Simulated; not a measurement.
# Reflectivity of GeSe

GeSe (space group Pnma, No. 62), a = 10.754 Å, b = 3.853 Å and c = 4.282 Å. The program computed the response with PBEsol, from independent transitions between the bands, on a mesh of 4 × 8 × 6 k-points with the bands interpolated in between, with Gaussian lines of 0.17 eV full width. The curve follows from the dielectric function for the field along the crystal's 3.85 Å period.

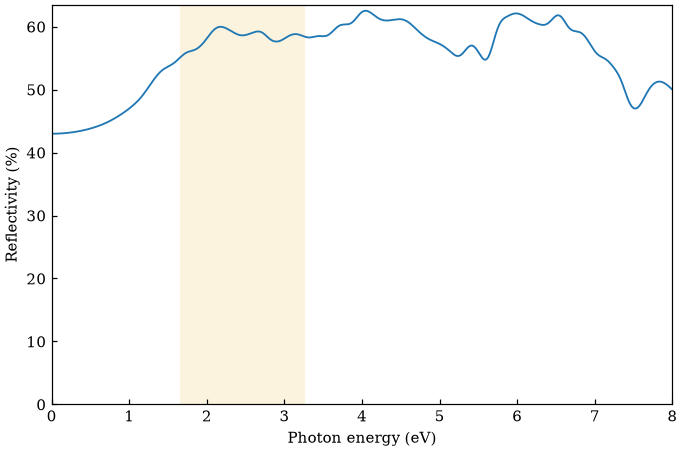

At normal incidence a surface in air reflects 43.0 % of light far below the gap, as long as the ions hold still. Visible light is shaded.

Local fields are left out. The smallest gap of all, 0.48 eV, is indirect; the weak absorption that sets in there needs phonons and is missing here. PBEsol as a rule gives too small gaps, so direct absorption probably starts at a higher energy in the real crystal.

Measured cost: 84 s on 4 threads of Intel Xeon 6975P-C (Granite Rapids), shared host (SCF, optical response and bands, PBEsol, GeSe, 8 atoms, k-mesh 2×6×5, cutoff 420 eV, dense mesh 4×8×6).
